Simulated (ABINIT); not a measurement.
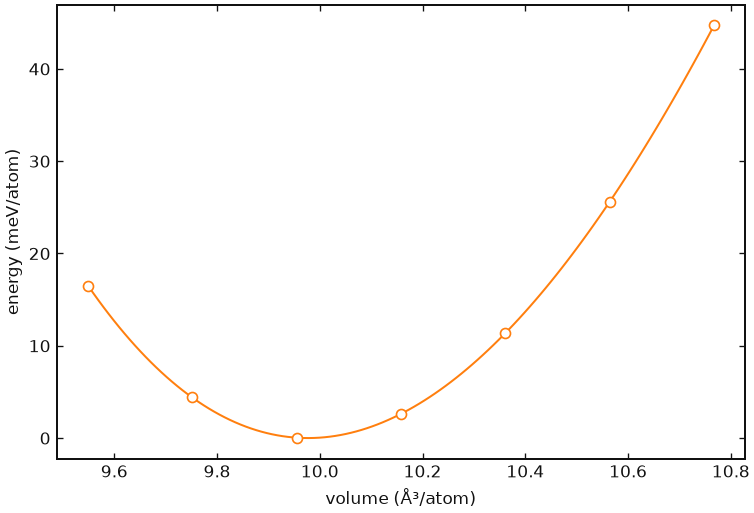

The picture above shows the energy against volume for TiC, space group Fm-3m (No. 225).

Structure:
```xyz
2
Lattice="0.0000 2.1657 2.1657 2.1657 0.0000 2.1657 2.1657 2.1657 0.0000" Properties=species:S:1:pos:R:3 pbc="T T T"
Ti    0.0000    0.0000    0.0000
C     2.1657    2.1657    2.1657
```

Method: plane-wave DFT, no spin polarisation; energies at scaled volumes of the given cell, shape and fractions fixed, counted from the fit's minimum, third-order Birch-Murnaghan fit (ABINIT 10.8.3). Level: PBE with D3.

```json
{"setting": "k mesh", "value": "11×11×11"}
{"setting": "occupations", "value": "Fermi–Dirac"}
{"setting": "smearing width", "value": "0.05 eV"}
{"setting": "potentials", "value": "JTH PAW PBE v2.0"}
{"setting": "wave cutoff", "value": "517 eV"}
{"setting": "program settings", "value": "ecut fine grid 1034.03 eV"}
```

From this curve and the settings, what does the calculation give for the pressure at the same points?

The pressure falls from 12.64 GPa at volume 9.55 Å³/atom to −17.27 GPa at 10.77 Å³/atom, and changes sign near 9.98 Å³/atom.

```csv
volume (Å³/atom),pressure (GPa)
9.55,12.64
9.75,6.29
9.95,0.55
10.16,-4.59
10.36,-9.28
10.56,-13.49
10.77,-17.27
```

Limits of the calculation: pressures at fixed basis lie under the slope of the energies.

Cost: the PBE+D3 equation of state behind this (2 atoms in its input) took 86 s (wall time) on one thread of Arm Neoverse V1. The command was `abinit run.abi > log 2>&1`. The host was shared with other jobs.
